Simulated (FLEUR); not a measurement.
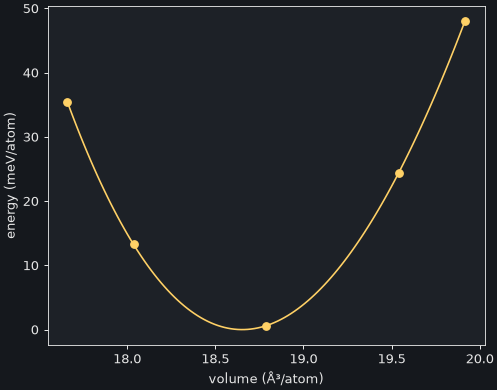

The plot gives the computed energy against volume for Ta, space group Fm-3m (No. 225).

Structure:
```yaml
crystal:
  lattice:
    - [0.00000, 2.11000, 2.11000]
    - [2.11000, 0.00000, 2.11000]
    - [2.11000, 2.11000, 0.00000]
  atoms:
    - { symbol: Ta, position: [0.00000, 0.00000, 0.00000] }
```

Computed with FLEUR MaX-R8.1 (later development tree): all-electron LAPW DFT, no spin polarisation; energies at scaled volumes of the given cell, shape and fractions fixed, counted from the fit's minimum, third-order Birch-Murnaghan fit. Level: r2SCAN.

k mesh 11×11×11; occupations Fermi–Dirac; smearing width 0.05 eV; potentials all electron; program settings basis FLAPW, kmax 4.1 1/bohr.

This calculation gives: equilibrium volume 18.65 Å³/atom and bulk modulus 198 GPa.

Now the level changes from r2SCAN to PBEsol. How do these quantities change?

The equilibrium volume falls from 18.65 to 18.24 Å³/atom (−2.2 %) and the bulk modulus hardly changes (198 and 197 GPa).

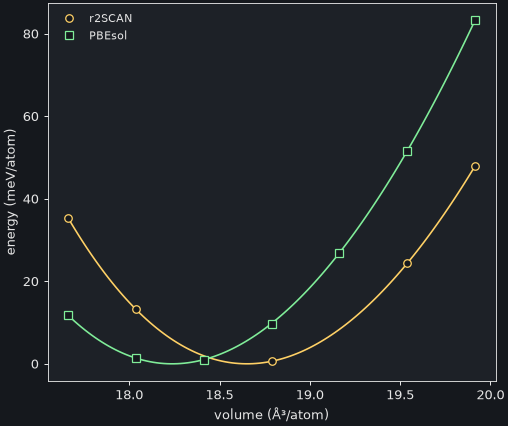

The two results together.

V0 and the bulk modulus come from third-order Birch–Murnaghan fits.
